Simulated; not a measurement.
# The (110) face of fcc Ir (12-atom slab): surface electronic structure, part 2 of 3

How far below the vacuum do the levels of the (110) face of fcc Ir (12-atom slab) lie, and where along the normal do they sit? Spin–orbit coupling is left out of the bands unless a step names it.

DFT, PBEsol, plane-wave PAW, default files, scalar-relativistic.

So far, work function, upper face (eV): step 2 (relaxing the atoms) 5.07.

## (3) Bands by layer

The main run: bands along the zone's path, each state's share in the top and middle regions, the DOS and the planar potential.

input.yaml reads:

```yaml
crystal:
  lattice:
    - [3.8312, 0.0, 0.0]
    - [0.0, 2.7090675001, 0.0]
    - [0.0, 0.0, 27.8998712505]
  atoms:
    - { symbol: Ir, position: [1.0, 0.0, 0.7617897248] }
    - { symbol: Ir, position: [0.5, 0.5, 0.7198726322] }
    - { symbol: Ir, position: [1.0, 0.0, 0.6687415059] }
    - { symbol: Ir, position: [0.5, 0.5, 0.6207787337] }
    - { symbol: Ir, position: [1.0, 0.0, 0.572824731] }
    - { symbol: Ir, position: [0.5, 0.5, 0.52427491] }
    - { symbol: Ir, position: [1.0, 0.0, 0.47572509] }
    - { symbol: Ir, position: [0.5, 0.5, 0.427175269] }
    - { symbol: Ir, position: [1.0, 0.0, 0.3792212663] }
    - { symbol: Ir, position: [0.5, 0.5, 0.3312584941] }
    - { symbol: Ir, position: [1.0, 0.0, 0.2801273678] }
    - { symbol: Ir, position: [0.5, 0.5, 0.2382102752] }
kpoints:
  mp_grid: { grid: [10, 14, 1] }
scf:
  occupations: { method: fermi_dirac, width: 0.05 }
  n_extra_bands: 11
hamiltonian:
  xc: pbesol
  pseudopotentials: { kind: paw }
output:
  forces: true
  write_potential: true
  volumetric_format: []
  efg: { contact_densities: true }
  dos:
    projected: true
    de: 0.05
    e_range: [-30, 12]
    method: { smearing: { sigma: 0.15, scheme: gaussian } }
  eigenstates:
    kpoints:
      - [0.5, 0.0, 0.0]
      - [0.4375, 0.0, 0.0]
      - [0.375, 0.0, 0.0]
      - [0.3125, 0.0, 0.0]
      - [0.25, 0.0, 0.0]
      - [0.1875, 0.0, 0.0]
      # [... 28 more points ...]
      - [0.5, 0.1, 0.0]
      - [0.5, 0.05, 0.0]
    e_range: [-8.0, 4.0]
    unfold:
      supercell_matrix: [[1, 0, 0], [0, 1, 0], [0, 0, 1]]
      layers:
        axis: 3
        edges: [0.09484, 0.305693, 0.432516, 0.567484, 0.694306, 0.905159]
```

Run with:

```console
$ dft run input.yaml --threads 4 --pin off --max-ram 12288MiB --backend cpu --events-out ev --progress --plain --runs-dir out
```

Numbers of over 12 decimals in the logs are rounded to 6 here.

Output:

```text
[...]
Ir: output.efg is read without spin–orbit coupling, which moves field gradients at and beside such atoms by some per cent and up to a factor of two; PAW files take it under magnetization.noncollinear and magnetization.spin_orbit
[...]
Crystal: 12 atoms, lattice volume = 289.572 Å³
Basis set: ecut = 420 eV, 5681 PW (Γ), exchange–correlation on 54×40×384 points (8 copies of the dense FFT grid, shifted against one another)
Bands: 113, of which v1, the nominal top of the filled ones, is band 102 counted from 1 (101 counted from 0)
Symmetry: 8 space group operations
[...]
k-points: 48 of 140
[...]
SCF iter   1: F=—  HF=-141584.168367 eV  |F-HF|=—  |Δ(HF+E_count)|=         —  Δρ=1.18e-2  dr2=6.84e0  ethr=1.77e-3  ⟨swp⟩=7.2  Hψ=22379  notcnv=0
[...]
SCF iter   9: F=-141584.085160 eV  HF=-141584.085160 eV  |F-HF|=1.90e-8  |Δ(HF+E_count)|=   1.60e-7  Δρ=3.05e-6  dr2=6.28e-8  ethr=4.90e-11  ⟨swp⟩=13.8  Hψ=47263  notcnv=0
SCF 1 converged in 9 iterations: F = -141584.085160 eV  dr2 = 6.28e-8
[...]
NSCF: frozen V_eff on 36 k-points
[...]
SCF converged after 9 iterations
Free energy (F): -141584.085160 eV
[...]
Internal energy: -141583.975088 eV  (E = F + TS)
E sigma→0 (E₀):  -141584.030124 eV
Entropy (-TS):   -0.110072 eV (-9.173 meV/atom)
Fermi energy:    12.915247 eV
[...]
--- Forces (eV/Å), atoms counted from 1 ---
  atom   1  Ir     0.00000000     0.00000000     0.02846352
  atom   2  Ir     0.00000000     0.00000000    -0.00864596
  atom   3  Ir     0.00000000     0.00000000    -0.04649967
  atom   4  Ir     0.00000000     0.00000000     0.02762932
  atom   5  Ir     0.00000000     0.00000000     0.09964201
  atom   6  Ir     0.00000000     0.00000000     0.15836532
  atom   7  Ir     0.00000000     0.00000000    -0.15836532
  atom   8  Ir     0.00000000     0.00000000    -0.09964201
  atom   9  Ir     0.00000000     0.00000000    -0.02762932
  atom  10  Ir     0.00000000     0.00000000     0.04649967
  atom  11  Ir     0.00000000     0.00000000     0.00864596
  atom  12  Ir     0.00000000     0.00000000    -0.02846352
  max |Σ_I F_I| component: 3.12e-17 eV/Å
--- PAW observables at the nuclei: V_zz in 10²¹ V/m², potentials from the cell's mean, atoms counted from 1 ---
  atom   1  Ir V_zz =   +19.825908   η = 0.7731   by run symmetry: allowed
            electrostatic potential = -15783.514874 V   contact ρ = 11152126.641557 e/Å³
  atom   2  Ir V_zz =    +1.251614   η = 0.5157   by run symmetry: allowed
            electrostatic potential = -15782.915708 V   contact ρ = 11152127.216917 e/Å³
  atom   3  Ir V_zz =    -2.076848   η = 0.5132   by run symmetry: allowed
            electrostatic potential = -15783.025537 V   contact ρ = 11152103.897585 e/Å³
  atom   4  Ir V_zz =    +2.199642   η = 0.9519   by run symmetry: allowed
            electrostatic potential = -15782.952198 V   contact ρ = 11152102.645464 e/Å³
  atom   5  Ir V_zz =    -1.932088   η = 0.5280   by run symmetry: allowed
            electrostatic potential = -15782.902389 V   contact ρ = 11152109.263060 e/Å³
  atom   6  Ir V_zz =    +0.893045   η = 0.1488   by run symmetry: allowed
            electrostatic potential = -15782.958106 V   contact ρ = 11152103.152000 e/Å³
  atom   7  Ir V_zz =    +0.893045   η = 0.1488   by run symmetry: allowed
            electrostatic potential = -15782.958106 V   contact ρ = 11152103.152000 e/Å³
  atom   8  Ir V_zz =    -1.932088   η = 0.5280   by run symmetry: allowed
            electrostatic potential = -15782.902389 V   contact ρ = 11152109.263060 e/Å³
  atom   9  Ir V_zz =    +2.199642   η = 0.9519   by run symmetry: allowed
            electrostatic potential = -15782.952198 V   contact ρ = 11152102.645464 e/Å³
  atom  10  Ir V_zz =    -2.076848   η = 0.5132   by run symmetry: allowed
            electrostatic potential = -15783.025537 V   contact ρ = 11152103.897585 e/Å³
  atom  11  Ir V_zz =    +1.251614   η = 0.5157   by run symmetry: allowed
            electrostatic potential = -15782.915708 V   contact ρ = 11152127.216917 e/Å³
  atom  12  Ir V_zz =   +19.825908   η = 0.7731   by run symmetry: allowed
            electrostatic potential = -15783.514874 V   contact ρ = 11152126.641557 e/Å³
--- Band table (eV; the first three rows and the last of 48) ---
  k-point 0: bands = [... 98 lower, 11.7719, 12.0926, 12.1049, 12.1267, 12.2121, 12.7147, 12.8659, 12.9018, ... 7 higher]
  k-point 1: bands = [... 98 lower, 11.8664, 11.8969, 12.0438, 12.2785, 12.2936, 12.5958, 12.9478, 13.1011, ... 7 higher]
  k-point 2: bands = [... 98 lower, 11.9395, 12.0012, 12.1022, 12.3676, 12.4615, 12.6231, 12.9235, 12.9696, ... 7 higher]
  k-point 47: bands = [... 98 lower, 13.5468, 13.5468, 13.6857, 13.6857, 13.7610, 13.7610, 13.8783, 13.8783, ... 7 higher]
```

The job ended after 63 s (4 threads of Arm Neoverse V1, shared host; peak memory 1.7 GiB).

Numbers from this step:

| Property | Result |
| --- | --- |
| free energy | -141584.0852 eV |
| energy at zero smearing | -141584.0301 eV |
| smearing term TS | 0.1101 eV |
| zero of energy | Fermi level |
| share of occupied states in no projected shell | 0.0217 of the occupied states in the window |
| DOS at the Fermi level | 13.59 states/eV/cell |
| work function, upper face | 5.068 eV |
| work function, lower face | 5.068 eV |

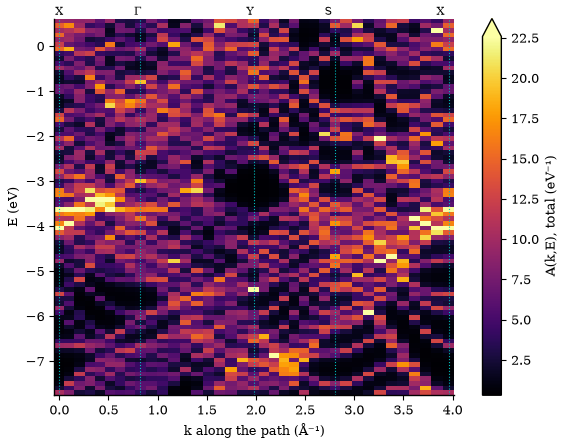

A(k,E), total over k along the path and E. Zero: Fermi level.

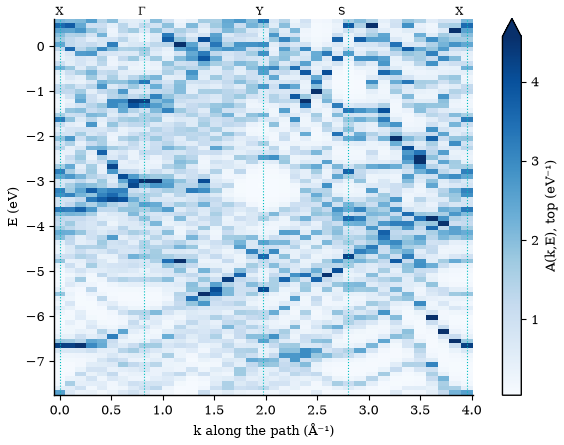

A(k,E), top over k along the path and E. Zero: Fermi level.

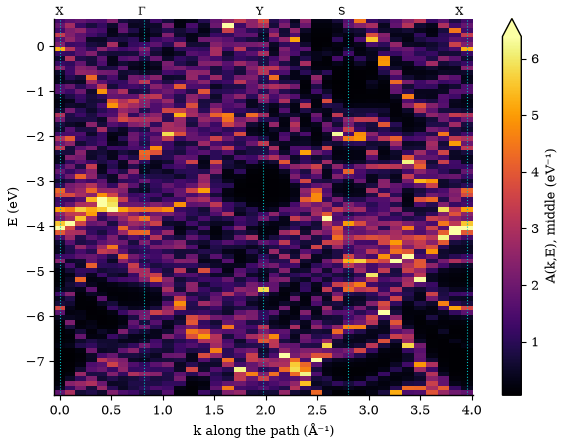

A(k,E), middle over k along the path and E. Zero: Fermi level.

Peaks of A(k,E) at the labelled points: for each region the eleven nearest the zero at most, each over 6 % of that point's highest, and the highest may be left out; weight and spread sum the levels within three half widths or 0.3 eV, so near peaks share levels. Peaks of the spectral function, the first 40 of 94 rows:

```
point  weight on  E (eV)  A (1/eV)  weight near the peak  rms spread of levels (eV)
    X      total   -2.02     14.08                     4                      0.103
    X      total   -1.64     15.51                     4                      0.051
    X      total   -1.56     15.79                     4                      0.051
    X      total   -0.96     13.17                     2                          0
    X      total   -0.46     13.15                     2                          0
    X      total   -0.06     14.99                     6                      0.123
    X      total    0.08      15.9                     6                      0.123
    X      total    0.24     15.76                     8                      0.165
    X      total    0.42     16.94                     8                      0.159
    X      total     0.5      17.2                     8                      0.159
    X        top   -2.22      1.82                 0.602                      0.102
    X        top   -2.02      2.44                 0.602                      0.102
    X        top   -1.66     3.547                 0.713                      0.046
    X        top   -0.96     2.471                 0.376                          0
    X        top   -0.46     2.986                 0.462                          0
    X        top   -0.06     1.262                 0.804                      0.094
    X        top    0.08     3.458                 0.804                      0.094
    X        top    0.24     2.062                  1.69                      0.169
    X        top     0.4     4.697                 1.836                      0.146
    X        top     0.5     3.657                 1.836                      0.146
    X     middle   -2.22     4.511                  1.22                      0.102
    X     middle   -2.02     3.803                  1.22                      0.102
    X     middle   -1.56     3.682                 0.707                      0.044
    X     middle   -0.96     3.118                 0.475                          0
    X     middle   -0.46     3.116                 0.473                          0
    X     middle   -0.06     5.189                 1.517                      0.134
    X     middle    0.08     2.538                 1.517                      0.134
    X     middle    0.24     3.563                 1.208                      0.155
    X     middle    0.42     1.894                 1.253                      0.175
    X     middle     0.5     2.371                 1.253                      0.175
    Γ      total   -1.58     10.55                     4                      0.165
    Γ      total   -1.28     21.17                     6                      0.135
    Γ      total   -1.18      15.4                     5                      0.057
    Γ      total    -0.8     19.53                     4                      0.047
    Γ      total    -0.2     7.892                     3                      0.081
    Γ      total   -0.04     12.11                     3                      0.081
    Γ      total    0.42     7.326                     2                      0.116
    Γ        top   -1.74     1.273                 0.804                      0.191
    Γ        top   -1.56     2.093                 1.317                      0.176
    Γ        top   -1.26     5.856                 1.249                      0.045
```

The DOS has structure finer than the step of the table below, so its rows give means over 1 eV, whole bins alone (the curve runs from -12.9 to 0.325 eV). Peaks (eV: height): total -4.8: 16.2, -3.7: 20.9, -1.3: 14.3, 0.2: 14.1; Ir 5d -4.8: 15.0, -3.7: 18.9, -1.3: 13.2, 0.2: 13.2; Ir 6s -10.4: 0.813, -7.7: 3.15, -3.7: 1.31; Ir 6p* -3.7: 0.703, -3.0: 0.578, -2.2: 0.585, -1.2: 0.442.

* holds the states left over by the projection beside any projected weight of its own. The DOS by E, zero at the Fermi level; means over each step; values in states/eV/cell:

```
E (eV)  total   Ir 5d  Ir 6s   Ir 6p*
   -12      0       0      0        0
   -11  0.177  6.4e-4  0.175  0.00129
   -10  0.735  0.0171  0.706   0.0113
    -9   1.40   0.145   1.22   0.0299
    -8   5.17    2.76   2.35   0.0707
    -7   11.9    9.58   2.22    0.133
    -6   11.4    10.3  0.908    0.202
    -5   13.8    12.8  0.701    0.326
    -4   17.1    15.6   1.03    0.518
    -3   14.3    13.1  0.759    0.497
    -2   13.2    12.1  0.577    0.445
    -1   12.3    11.4  0.496    0.399
```

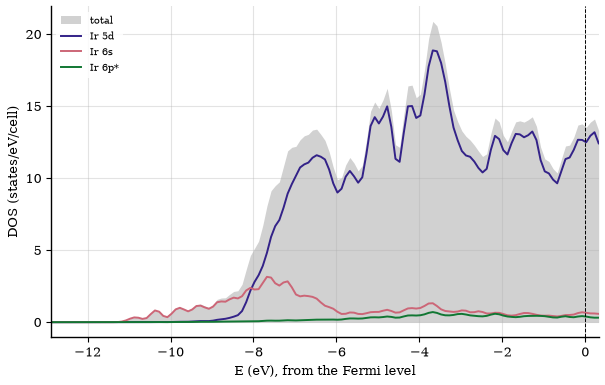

DOS against E.

This run's widths, added to any smearing of the DOS itself: Gaussian 0.6 eV, Lorentzian 0.1 eV. Table of intensity by binding energy, zero at the Fermi level; values in % of the maximum within 13 eV:

```
binding energy (eV)  21.2 eV  40.8 eV  1486.7 eV  5950 eV
                  0     37.5     40.5       36.8     36.5
                  2     74.6     78.2       73.6     73.1
                  4     92.2     92.0       92.3     92.4
                  6     61.0     59.7       61.7     62.1
                  8     17.1     15.1       19.3     22.7
                 10    0.591    0.487       1.19     2.27
                 12        -    0.169      0.184    0.202
```

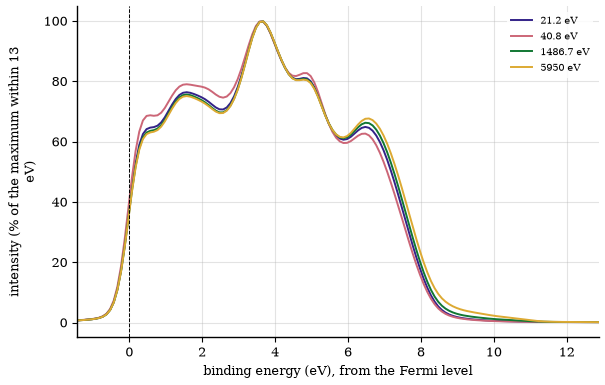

Intensity against binding energy.

Maxima picked by a test of local sharpness, so broad peaks and shoulders can be missing; peaks within 0.45 eV of a curve's cut are left out. Valence peaks, by row:

```
photon energy (eV)  binding energy (eV)  height (% of the maximum within 13 eV)  main shell  its share (%)
              21.2                  6.5                                   64.88       Ir 5d          99.39
              21.2                  4.8                                   81.13       Ir 5d          99.37
              21.2                 3.65                                     100       Ir 5d          99.22
              21.2                 1.55                                   76.38       Ir 5d          99.29
              40.8                 6.45                                   62.71       Ir 5d          99.93
              40.8                 4.85                                    82.8       Ir 5d          99.92
              40.8                  3.6                                     100       Ir 5d          99.89
              40.8                 1.55                                   79.02       Ir 5d           99.9
              1487                  6.5                                   66.29       Ir 5d          97.55
              1487                 3.65                                     100       Ir 5d          98.77
              1487                 1.55                                   75.62       Ir 5d          99.07
              5950                 6.55                                   67.72       Ir 5d           93.7
              5950                 3.65                                     100       Ir 5d           96.9
              5950                 1.55                                   75.11       Ir 5d          97.67
```

The planar mean, electrostatic potential oscillates, so the rows of the table below give means over windows of 1.31 Å about each position, cut where the curve ends. Its maxima inside the range that stand out by 2 % of the span (Å: eV): 8.6: -10.7, 9.9: -12.5, 11.2: -12.5, 12.6: -12.2, 13.9: -12.1, 15.3: -12.2, 16.7: -12.5, 18.0: -12.5, 19.3: -10.7. Its minima: 7.7: -15.7, 9.3: -14.9, 10.6: -15.2, 11.9: -15.2, 13.2: -15.1, 14.7: -15.1, 16.0: -15.2, 17.3: -15.2, 18.6: -14.9, 20.2: -15.7.

From the Fermi level. Table of planar mean, electrostatic potential by z; means over each step:

```
z (Å)  planar mean, electrostatic potential (eV)
 0.66                                       5.07
 1.97                                       5.07
 3.28                                       5.06
 4.58                                       4.77
 5.90                                      -3.41
 7.21                                      -15.3
 8.52                                      -12.7
 9.82                                      -13.7
11.13                                      -13.8
12.45                                      -13.6
13.76                                      -13.5
15.06                                      -13.6
16.38                                      -13.8
17.69                                      -13.8
19.00                                      -12.9
20.31                                      -15.1
21.62                                      -8.73
22.93                                       4.19
24.24                                       5.04
25.55                                       5.07
26.86                                       5.07
```

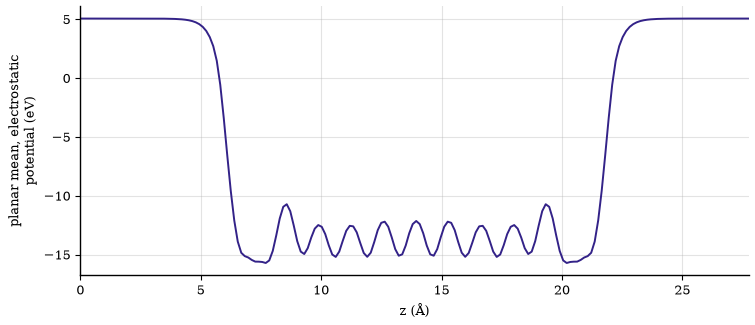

Planar mean, electrostatic potential, plotted against z.

(Continued in part 3 of 3.)

[Logs are printed without paths, hosts, clocks, repeated set-up lines and the standing remarks that a program may print on its own settings, such as how far it seeks lower states.]

[Hosts, paths, dates, database ids (printed as entryN), source tags and the programs' standing remarks are cut or masked in the printed files.]

[Maps of the electrostatic potential energy from the program leave out the sawtooth potential of an applied field or a dipole correction, so their vacuum need not be flat; work functions include it.]
